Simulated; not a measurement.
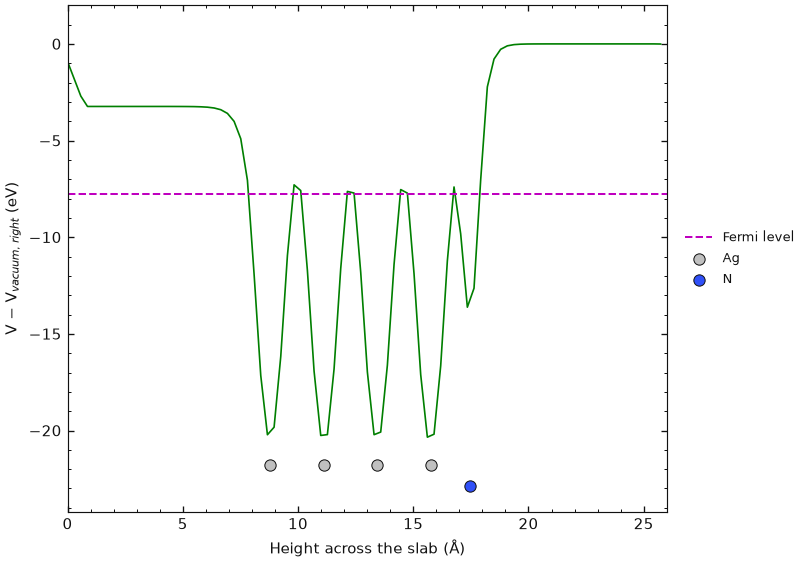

Plane-averaged electrostatic potential energy of an electron across the slab; circles at the bottom mark the heights of the atoms (positions after relaxation).

The input:

```
crystal:
  lattice:
    - [2.8669036825, 0.0, 0.0]
    - [-1.4334518412, 2.4828114192, 0.0]
    - [0.0, 0.0, 26.0224511637]
  atoms:
    - { symbol: Ag, position: [0.6666666667, 0.3333333333, 0.3266410203] }
    - { symbol: Ag, position: [0.3333333333, 0.6666666667, 0.4165947699] }
    - { symbol: Ag, position: [0.0, 0.0, 0.5051670356] }
    - { symbol: Ag, position: [0.6666666667, 0.3333333333, 0.594215438] }
    - { symbol: "N", position: [0.6666666667, 0.6666666667, 0.6687664473] }
basis:
  ecutwfc: 420
kpoints:
  mp_grid: { grid: [12, 12, 1] }
hamiltonian:
  xc: pbesol
scf:
  occupations: { method: gaussian, width: 0.1 }
output:
  forces: true
  eigenvalues: true
  write_density: true
  write_potential: true
  elf: true
  volumetric_format: npy
relax:
  adjacent_minimum: "off"
  f_tol: 0.02
  max_steps: 25
  constraints: [{ sites: [0, 1, 2, 3] }, { site: 4, fix: xy }]
efield:
  axis: 3
  dipole_correction: true
  ramp_width: 0.04
```

Launched with:
```bash
dft run input.yaml --threads 2 --pin off --max-ram 5120MiB --backend cpu --events-out ev --progress --plain --runs-dir out
```

**Read off the work function of each face.**

The work function is 7.76 eV at the right face and 4.52 eV at the left.

**How thick are slab and vacuum?**

The outermost atoms are 8.7 Å apart, which leaves 17.3 Å of vacuum in a cell 26.0 Å high.

**Do the two faces differ, and what does that say about the slab's dipole?**

The vacuum level is 3.24 eV higher at the right than at the left, so the slab carries a dipole along its normal; the ramp in the vacuum, at or near the edge of the plot, is the dipole correction that keeps each side flat.

The electron count is odd and the run has no spin polarisation, so a magnetic state may lie lower.

Cost: the PBEsol relaxation behind this (5 atoms in its input) took 1.9 min of wall time on 2 threads of Intel Xeon Platinum 8488C (Sapphire Rapids), with a peak memory of 0.81 GiB. The host was shared, and the program was a development build.
